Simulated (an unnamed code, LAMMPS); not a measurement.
# Site preference of a vacancy of Si in glassy CaAl2SiO6 (110 atoms)

At which site of glassy CaAl2SiO6 (110 atoms) does a vacancy of Si cost least, and what about the site decides it?

Method: Kohn-Sham DFT, PBE, PAW (set soft_2), plane waves, in the unnamed code.

### Step 1. The starting structure

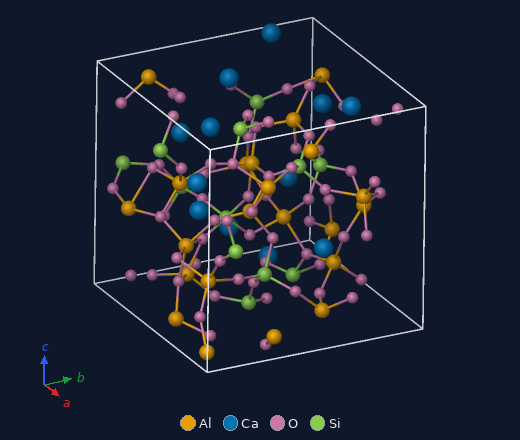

The starting structure, seen slightly off an axis (aluminium orange, calcium blue, oxygen pink, silicon green). Bonds to atoms that aren't drawn are left out. Some periodic images of atoms are drawn too.

The cell holds 110 atoms: 22 Al, 11 Ca, 66 O and 11 Si. Cell: a = 10.972 Å, b = 10.972 Å, c = 10.972 Å, α = 90.0°, β = 90.0°, γ = 90.0°. 110 atoms (22 Al, 11 Ca, 66 O, 11 Si) placed at random at 2.9 g/cm³, melted at 4500 K for 20 ps at fixed volume with the Morse and Coulomb pair potential with partial charges (Pedone, Malavasi, Menziani, Cormack and Segre, J. Phys. Chem. B 110, 11780 (2006)). Quenched from 4500 K to 300 K at 10 K/ps and fixed volume, held 20 ps at zero pressure.

Limits known from the start: The quench rate of 10 K/ps is orders of magnitude faster than experiment, which tends to freeze in extra defects. The starting topology of bonds comes from the classical model, and needn't be the one that DFT or experiment would give. The Brillouin zone is sampled at Γ only, in a cell whose shortest periodic width is 11 Å.

### Step 2. Single point at the start

A single point comes first, to see the forces before anything moves.

input.yaml reads:

```yaml
crystal:
  lattice:
    - [10.97159, 0.0, 0.0]
    - [0.0, 10.97159, 0.0]
    - [0.0, 0.0, 10.97159]
  atoms:
    - { symbol: Al, position: [0.87022, 0.34175, 0.71248] }
    - { symbol: Al, position: [0.24888, 0.97124, 0.15342] }
    - { symbol: Al, position: [0.1103, 0.64385, 0.45646] }
    - { symbol: Al, position: [0.26766, 0.01355, 0.44217] }
    - { symbol: Al, position: [0.85164, 0.60948, 0.10061] }
    - { symbol: Al, position: [0.52539, 0.14642, 0.35134] }
    - { symbol: Al, position: [0.88079, 0.78011, 0.59094] }
    - { symbol: Al, position: [0.66065, 0.37036, 0.51655] }
    - { symbol: Al, position: [0.67565, 0.89049, 0.44902] }
    - { symbol: Al, position: [0.60183, 0.06319, 0.06916] }
    - { symbol: Al, position: [0.36878, 0.68083, 0.31381] }
    - { symbol: Al, position: [0.38414, 0.22744, 0.1524] }
    - { symbol: Al, position: [0.62136, 0.78276, 0.19099] }
    - { symbol: Al, position: [0.29466, 0.89128, 0.88] }
    - { symbol: Al, position: [0.17538, 0.14736, 0.96952] }
    - { symbol: Al, position: [0.79512, 0.10821, 0.30774] }
    - { symbol: Al, position: [0.9871, 0.31633, 0.09346] }
    - { symbol: Al, position: [0.96007, 0.01862, 0.07038] }
    - { symbol: Al, position: [0.40984, 0.1753, 0.58086] }
    - { symbol: Al, position: [0.98516, 0.47772, 0.8945] }
    - { symbol: Al, position: [0.4724, 0.66572, 0.79374] }
    - { symbol: Al, position: [0.44601, 0.48801, 0.62326] }
    - { symbol: Ca, position: [0.83385, 0.62262, 0.37029] }
    - { symbol: Ca, position: [0.70963, 0.10553, 0.59073] }
    - { symbol: Ca, position: [0.71825, 0.80374, 0.92634] }
    - { symbol: Ca, position: [0.85966, 0.0161, 0.79273] }
    - { symbol: Ca, position: [0.06934, 0.77081, 0.00297] }
    - { symbol: Ca, position: [0.02266, 0.88292, 0.31329] }
    - { symbol: Ca, position: [0.12353, 0.55855, 0.19545] }
    - { symbol: Ca, position: [0.17428, 0.30018, 0.68951] }
    - { symbol: Ca, position: [0.26666, 0.47304, 0.93799] }
    - { symbol: Ca, position: [0.15729, 0.9669, 0.6825] }
    - { symbol: Ca, position: [0.46372, 0.28511, 0.83189] }
    - { symbol: O, position: [0.31313, 0.88265, 0.03956] }
    - { symbol: O, position: [0.20726, 0.68357, 0.34619] }
    - { symbol: O, position: [0.04475, 0.27027, 0.49847] }
    - { symbol: O, position: [0.69749, 0.45751, 0.3937] }
    - { symbol: O, position: [0.00809, 0.35214, 0.7885] }
    - { symbol: O, position: [0.20378, 0.77746, 0.80383] }
    - { symbol: O, position: [0.01881, 0.49511, 0.40516] }
    - { symbol: O, position: [0.24701, 0.66485, 0.06513] }
    - { symbol: O, position: [0.77772, 0.22498, 0.80431] }
    - { symbol: O, position: [0.80102, 0.89868, 0.55142] }
    - { symbol: O, position: [0.7584, 0.26846, 0.26956] }
    - { symbol: O, position: [0.25034, 0.25503, 0.88678] }
    - { symbol: O, position: [0.72033, 0.16154, 0.02187] }
    - { symbol: O, position: [0.08152, 0.42656, 0.03874] }
    - { symbol: O, position: [0.65118, 0.95772, 0.80751] }
    - { symbol: O, position: [0.97145, 0.09813, 0.6513] }
    - { symbol: O, position: [0.4187, 0.4898, 0.4633] }
    - { symbol: O, position: [0.70599, 0.78302, 0.33887] }
    - { symbol: O, position: [0.65459, 0.03639, 0.36966] }
    - { symbol: O, position: [0.70723, 0.67403, 0.1064] }
    - { symbol: O, position: [0.09877, 0.02895, 0.46136] }
    - { symbol: O, position: [0.26991, 0.94366, 0.30036] }
    - { symbol: O, position: [0.09997, 0.57056, 0.82146] }
    - { symbol: O, position: [0.42041, 0.51874, 0.76975] }
    - { symbol: O, position: [0.88409, 0.11439, 0.43239] }
    - { symbol: O, position: [0.45635, 0.74491, 0.16952] }
    - { symbol: O, position: [0.4134, 0.08547, 0.44902] }
    - { symbol: O, position: [0.29675, 0.87876, 0.5457] }
    - { symbol: O, position: [0.42842, 0.70304, 0.64066] }
    - { symbol: O, position: [0.98198, 0.74333, 0.46264] }
    - { symbol: O, position: [0.15469, 0.62646, 0.59867] }
    - { symbol: O, position: [0.9629, 0.69049, 0.18604] }
    - { symbol: O, position: [0.46996, 0.55394, 0.01377] }
    - { symbol: O, position: [0.02315, 0.15805, 0.01516] }
    - { symbol: O, position: [0.61826, 0.47834, 0.63479] }
    - { symbol: O, position: [0.45301, 0.75191, 0.41326] }
    - { symbol: O, position: [0.26247, 0.1307, 0.11834] }
    - { symbol: O, position: [0.5543, 0.893, 0.55219] }
    - { symbol: O, position: [0.87162, 0.03151, 0.19197] }
    - { symbol: O, position: [0.83944, 0.49076, 0.20386] }
    - { symbol: O, position: [0.21278, 0.38473, 0.39089] }
    - { symbol: O, position: [0.40546, 0.93558, 0.7772] }
    - { symbol: O, position: [0.09281, 0.94808, 0.13215] }
    - { symbol: O, position: [0.35528, 0.53193, 0.25696] }
    - { symbol: O, position: [0.61558, 0.41514, 0.17018] }
    [... 26 atom lines left out ...]
    - { symbol: Si, position: [0.42993, 0.81599, 0.54571] }
    - { symbol: Si, position: [0.74596, 0.27566, 0.93848] }
    - { symbol: Si, position: [0.53609, 0.4349, 0.04354] }
    - { symbol: Si, position: [0.71275, 0.56632, 0.70069] }
    - { symbol: Si, position: [0.72792, 0.40527, 0.25239] }
    - { symbol: Si, position: [0.11614, 0.68414, 0.72842] }
kpoints:
  mp_grid: { grid: [1, 1, 1] }
hamiltonian:
  xc: pbe
scf:
  occupations: { method: gaussian, width: 0.05 }
output:
  forces: true
```

The run is started by

```sh
> dft run input.yaml --threads 4 --pin off --max-ram 8192MiB --backend cpu --events-out ev --progress --plain --runs-dir out
```

Numbers of over 12 decimals in the logs are rounded to 6 here.

Log:

```text
Engine: dft, aarch64-unknown-linux-gnu
Pseudopotentials: kind: paw
Pseudopotential: Al, paw, valence charge 3, recommended cutoff 420 eV (normal), Al.paw
Pseudopotential: Ca, paw, valence charge 10, recommended cutoff 420 eV (normal), Ca.paw
Pseudopotential: O, paw, valence charge 6, recommended cutoff 420 eV (normal), O.paw
Pseudopotential: Si, paw, valence charge 4, recommended cutoff 420 eV (normal), Si.paw
[... 5 lines on functional and potentials left out ...]
Crystal: 110 atoms, lattice volume = 1320.714 Å³
Basis set: ecut = 420 eV, 25725 PW (Γ), exchange–correlation on 150×150×150 points (8 copies of the dense FFT grid, shifted against one another)
Bands: 418, of which v1, the nominal top of the filled ones, is band 308 counted from 1 (307 counted from 0)
Symmetry: 1 space group operations
Space group: P1 (ITA 1), of the structure as read, at distance tolerance 1.1e-4 Å
k-points: 1
[... 9 lines on functional and potentials left out ...]
Initial density: superposition of atomic densities (neutral atoms: chi_scale 0, normalization atom), corrected by the library's trained network
Initial wavefunctions: pseudopotential atomic-orbital guess
Functional: x = pbe(κ = 0.804, μ = 0.219515), c = pbe(β = 0.066725)
SCF iter   1: F=—  HF=-76399.716692 eV  |F-HF|=—  |Δ(HF+E_count)|=         —  Δρ=2.32e-3  dr2=7.38e-2  ethr=1.77e-3  ⟨swp⟩=6.0  Hψ=1856  notcnv=0  defer=94
preconditioner: auto → Resta (q_TF=auto, 2.403 Å⁻¹)  ε∞=3.5  [insulator: Δε(μ)=4.012 eV  Ē_g=15.668 eV  σ=0.050 eV  W_gap=1.00  n_scr=304 (ndim 8)  ℏωp=24.9 eV  f_vac=0.046  D(μ)=0.00/eV (n_scr^D=0)  ε∞_Penn≈3.5]
SCF iter   2: F=—  HF=-76399.720781 eV  |F-HF|=—  |Δ(HF+E_count)|=   4.09e-3  Δρ=1.24e-3  dr2=1.67e-2  ethr=1.20e-5  ⟨swp⟩=2.0  Hψ=777  notcnv=0  defer=94
SCF iter   3: F=—  HF=-76399.723894 eV  |F-HF|=—  |Δ(HF+E_count)|=   3.11e-3  Δρ=5.49e-4  dr2=4.94e-3  ethr=2.71e-6  ⟨swp⟩=2.0  Hψ=515  notcnv=0  defer=33
automatic band count: iteration 3 solves 357 bands in place of 418: the levels show a gap, and the empty bands left out lie too high to hold charge; the band table lists the bands solved (type scf.n_extra_bands for more)
SCF iter   4: F=—  HF=-76399.725303 eV  |F-HF|=—  |Δ(HF+E_count)|=   1.41e-3  Δρ=1.67e-4  dr2=4.09e-4  ethr=8.02e-7  ⟨swp⟩=2.0  Hψ=515  notcnv=0  defer=33
SCF iter   5: F=—  HF=-76399.725344 eV  |F-HF|=—  |Δ(HF+E_count)|=   4.11e-5  Δρ=8.94e-5  dr2=9.96e-5  ethr=6.64e-8  ⟨swp⟩=2.0  Hψ=600  notcnv=0  defer=33
SCF iter   6: F=—  HF=-76399.722687 eV  |F-HF|=—  |Δ(HF+E_count)|=   2.66e-3  Δρ=3.76e-5  dr2=1.76e-5  ethr=1.62e-8  ⟨swp⟩=2.0  Hψ=600  notcnv=0  defer=33
SCF iter   7: F=—  HF=-76399.722692 eV  |F-HF|=—  |Δ(HF+E_count)|=   4.98e-6  Δρ=1.22e-5  dr2=2.00e-6  ethr=2.86e-9  ⟨swp⟩=2.0  Hψ=517  notcnv=0  defer=33
SCF iter   8: F=—  HF=-76399.722693 eV  |F-HF|=—  |Δ(HF+E_count)|=   9.78e-7  Δρ=6.56e-6  dr2=5.77e-7  ethr=3.25e-10  ⟨swp⟩=2.0  Hψ=600  notcnv=0  defer=33
SCF iter   9: F=-76399.722693 eV  HF=-76399.722693 eV  |F-HF|=9.81e-9  |Δ(HF+E_count)|=   2.69e-7  Δρ=1.93e-6  dr2=5.32e-8  ethr=1.62e-11  ⟨swp⟩=2.0  Hψ=1226  notcnv=0
SCF 1 converged in 9 iterations: F = -76399.722693 eV  dr2 = 5.32e-8
  greatest PAW one-centre occupation: 0.995 electrons in one spin orbital (limit 2), on the Ca atom at site 22 (counted from 0), in its partial waves of l = 0
SCF converged after 9 iterations
Free energy (F): -76399.722693 eV
Harris-Foulkes:  -76399.722693 eV  (|F-HF|=9.81e-9)
Internal energy: -76399.722693 eV  (E = F + TS)
E sigma→0 (E₀):  -76399.722693 eV
Fermi energy:    7.237417 eV
--- Per-component energies (eV) ---
  E_band       = -2357.580812
  E_kinetic    = 15929.473142
  E_local      = -36113.417457  (includes V_loc(G=0)·N_el)
  E_nonlocal   = 4362.189706
  E_hartree    = 13036.859369
  E_xc         = -7954.449787
  E_vxc        = -9371.249024  (∫ρ·V_xc dr)
  E_paw        = -35854.720672  (= ΣΔE_a)
  E_vpaw       = -3238.449573  (= ΣTr[D̂ρ^β])
  E_aug_tail   = 0.167105  (compensation charges beyond the density's cutoff)
  E_ewald      = -29805.824098
  E_smearing   = -0.000000  (= −TS)
  E_closure    = -0.000000  (closes the sum)
  Σ components = -76399.722693   (vs F -76399.722693, Δ=0.00e0)
--- Forces (eV/Å), atoms counted from 1 ---
  atom   1  Al    -1.20351698    -2.17446344    -0.54285211
  atom   2  Al    -0.42310702     0.79225679    -0.61661206
  atom   3  Al    -2.08534349    -0.69014567    -0.52075999
  atom   4  Al    -0.20485414    -0.56282265     1.55290546
  atom   5  Al    -0.48991687     1.07842019     0.74142499
  atom   6  Al     0.13377070     0.29099605     0.20010835
  atom   7  Al     2.44698254    -3.61882355    -0.06831737
  atom   8  Al     0.88509864     0.71888955    -0.37348040
  atom   9  Al    -1.05522009    -0.59563526    -0.10061812
  atom  10  Al    -0.58225860    -0.27965699    -1.07916258
  atom  11  Al    -1.96486956    -0.79168955    -1.01177461
  atom  12  Al     0.24564375    -1.04048869     0.70655992
  atom  13  Al     1.57691511    -0.46891434     0.46672564
  atom  14  Al     1.86610099    -0.43996237     0.69036549
[...]
atom 109  Si     1.83675136     0.57459390     3.12500158
  atom 110  Si    -0.12108455    -0.56040563    -0.27854017
  max |Σ_I F_I| component: 1.17e-4 eV/Å
```

Elapsed: 16 s, on 4 threads of Arm Neoverse V1, shared host; peak memory 1.8 GiB; 60 s of CPU time.

The r.m.s. force at the start is 1.3 eV/Å.

### Step 3. Relaxation

The atoms are relaxed in the fixed cell, aiming at the force tolerance of the input.

input.yaml reads:

```yaml
crystal:
  lattice:
    - [10.97159, 0.0, 0.0]
    - [0.0, 10.97159, 0.0]
    - [0.0, 0.0, 10.97159]
  atoms:
    [... the 110 atom lines of step 2 ...]
kpoints:
  mp_grid: { grid: [1, 1, 1] }
hamiltonian:
  xc: pbe
scf:
  occupations: { method: gaussian, width: 0.05 }
output:
  forces: true
relax:
  f_tol: 0.05
  max_steps: 120
```

Log:

```text
[...]
Crystal: 110 atoms, lattice volume = 1320.714 Å³
Basis set: ecut = 420 eV, 25725 PW (Γ), exchange–correlation on 150×150×150 points (8 copies of the dense FFT grid, shifted against one another)
Bands: 418, of which v1, the nominal top of the filled ones, is band 308 counted from 1 (307 counted from 0)
Symmetry: 1 space group operations
[...]
k-points: 1
[...]
SCF iter   1: F=—  HF=-76399.716693 eV  |F-HF|=—  |Δ(HF+E_count)|=         —  Δρ=2.32e-3  dr2=7.38e-2  ethr=1.77e-3  ⟨swp⟩=6.0  Hψ=1856  notcnv=0  defer=94
[...]
SCF iter   6: F=-76399.722685 eV  HF=-76399.722687 eV  |F-HF|=1.70e-6  |Δ(HF+E_count)|=   1.99e-5  Δρ=3.67e-5  dr2=1.72e-5  ethr=1.01e-8  ⟨swp⟩=4.0  Hψ=1161  notcnv=0
SCF 1 converged in 6 iterations: F = -76399.722685 eV  dr2 = 1.72e-5
[...]
relax step   1: F+E_penalty+E_count = -76399.72268530 eV  Δ(F+E_penalty+E_count) = +0.000e0 eV  max|allowed force component| = 5.519e0 eV/Å  Δτ_max = 0.0000 Å  (6 SCF iters, dr2 threshold 6.25e-5 eV, accepted)
[...]
relax step   2: F+E_penalty+E_count = -76404.69024731 eV  Δ(F+E_penalty+E_count) = -4.968e0 eV  max|allowed force component| = 3.315e0 eV/Å  Δτ_max = 0.1957 Å  (7 SCF iters, dr2 threshold 1.00e-4 eV, accepted)
[...]
relax step   3: F+E_penalty+E_count = -76407.54428867 eV  Δ(F+E_penalty+E_count) = -2.854e0 eV  max|allowed force component| = 1.043e0 eV/Å  Δτ_max = 0.2000 Å  (7 SCF iters, dr2 threshold 1.00e-4 eV, accepted)
relax step   4: F+E_penalty+E_count = -76407.95625286 eV  Δ(F+E_penalty+E_count) = -4.120e-1 eV  max|allowed force component| = 3.748e-1 eV/Å  Δτ_max = 0.2000 Å  (7 SCF iters, dr2 threshold 1.00e-4 eV, accepted)
relax step   5: F+E_penalty+E_count = -76407.93765855 eV  Δ(F+E_penalty+E_count) = +1.859e-2 eV  max|allowed force component| = 4.178e-1 eV/Å  Δτ_max = 0.2000 Å  (7 SCF iters, dr2 threshold 1.39e-5 eV, rejected (line search))
relax step   6: F+E_penalty+E_count = -76408.06411619 eV  Δ(F+E_penalty+E_count) = -1.079e-1 eV  max|allowed force component| = 1.143e-1 eV/Å  Δτ_max = 0.0976 Å  (9 SCF iters, accepted)
relax step   7: F+E_penalty+E_count = -76408.08347507 eV  Δ(F+E_penalty+E_count) = -1.936e-2 eV  max|allowed force component| = 1.103e-1 eV/Å  Δτ_max = 0.1000 Å  (9 SCF iters, accepted)
relax step   8: F+E_penalty+E_count = -76408.09119245 eV  Δ(F+E_penalty+E_count) = -7.717e-3 eV  max|allowed force component| = 8.814e-2 eV/Å  Δτ_max = 0.0289 Å  (8 SCF iters, accepted)
relax step   9: F+E_penalty+E_count = -76408.07426356 eV  Δ(F+E_penalty+E_count) = +1.693e-2 eV  max|allowed force component| = 3.489e-1 eV/Å  Δτ_max = 0.0579 Å  (7 SCF iters, dr2 threshold 4.96e-6 eV, rejected (line search))
[...]
relax step  10: F+E_penalty+E_count = -76408.09465199 eV  Δ(F+E_penalty+E_count) = -3.460e-3 eV  max|allowed force component| = 4.800e-2 eV/Å  Δτ_max = 0.0140 Å  (8 SCF iters, accepted)
SCF converged after 8 iterations
Free energy (F): -76408.094652 eV
[...]
Internal energy: -76408.094652 eV  (E = F + TS)
E sigma→0 (E₀):  -76408.094652 eV
Fermi energy:    7.324843 eV
[...]
--- Forces (eV/Å), atoms counted from 1 ---
  atom   1  Al     0.00991987     0.01578050     0.00324482
  atom   2  Al    -0.00705547     0.00193251    -0.01547741
  atom   3  Al    -0.00219893    -0.00850828     0.00473164
  atom   4  Al     0.00497406    -0.00710609    -0.01255824
  atom   5  Al     0.00975981     0.01634158    -0.00665643
  atom   6  Al    -0.00066588     0.00935395     0.00906632
  atom   7  Al    -0.01212152     0.00733839     0.01673199
  atom   8  Al     0.03003198    -0.01228472    -0.00911917
  atom   9  Al     0.00131002    -0.00560842     0.00596273
  atom  10  Al    -0.00537977    -0.00011120    -0.01112032
  atom  11  Al    -0.00804281     0.01067755     0.00431245
  atom  12  Al    -0.01042066    -0.00874207    -0.01268275
  atom  13  Al     0.00498229    -0.01632720     0.00415442
  atom  14  Al     0.00756255    -0.00775973    -0.01685272
[...]
atom 109  Si     0.04800400    -0.02216281    -0.01989855
  atom 110  Si     0.00153707    -0.02842717     0.02161972
  max |Σ_I F_I| component: 1.75e-4 eV/Å
--- Relaxed structure (10 steps of the walk, 8 accepted, 0 SCFs on fresh bases) ---
  F+E_penalty+E_count = -76408.09465199 eV   max|allowed force component| = 4.800e-2 eV/Å
  atoms:
    - { symbol: Al, position: [0.856098, 0.345773, 0.719006] }
    - { symbol: Al, position: [0.250656, 0.972337, 0.149886] }
    - { symbol: Al, position: [0.103041, 0.635998, 0.462754] }
    - { symbol: Al, position: [0.273362, 0.010337, 0.455086] }
[...]
- { symbol: Si, position: [0.118541, 0.690746, 0.732584] }
```

Elapsed: 2.3 min, on 4 threads; peak memory 1.8 GiB.

The relaxation converged after 10 steps, 8.37 eV below its start, with a largest force component of 0.048 eV/Å.

(Part 1 of 4 ends here.)

[Logs are printed without paths, hosts, clocks, repeated set-up lines and the standing remarks that a program may print on its own settings, such as how far it seeks lower states.]

[Hosts, paths, dates, database ids (printed as entryN), source tags and the programs' standing remarks are cut or masked in the printed files.]
